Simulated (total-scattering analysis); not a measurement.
# G(r) of liquid Zn₅₀S₂₅Se₂₅

The sample is liquid Zn₅₀S₂₅Se₂₅ at 1800 K, 800 atoms in a periodic box. The method: classical molecular dynamics, Stillinger-Weber II-VI potential (Zhou et al., Phys. Rev. B 88, 085309 (2013)). The density is 4.56 g/cm³, the mean pressure 2.3 GPa at fixed volume. All curves are averages over 8.4 ps. How it was made: 800 atoms placed at random at 4.56 g/cm³, melted at 2600 K for 8 ps, cooled at 50 K/ps. Whether it lies above its melting point isn't tested.

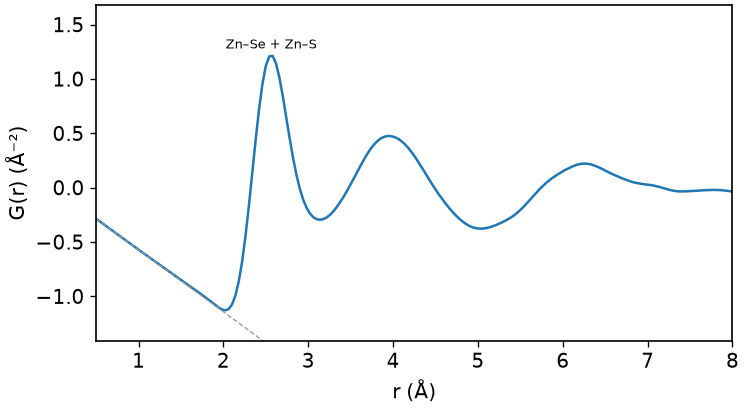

Here the peak at 2.56 Å comes mainly from Zn–Se and Zn–S pairs together. At small r no two atoms meet, and G(r) follows −4πρ₀r (dashed) with ρ₀ = 0.0455 atoms per Å³. Measured curves are checked by that slope. The curve includes the broadening of a measurement up to Q = 18 Å⁻¹ with a Lorch window. It is the one for X-rays.

Unless a measurement is named, the values are calculated.

The run (LAMMPS, dynamics of 91800 steps in all, Zn2SeS, 800 atoms) took 1.9 min on 1 thread of AMD EPYC 9R45 (Zen 5), shared host.
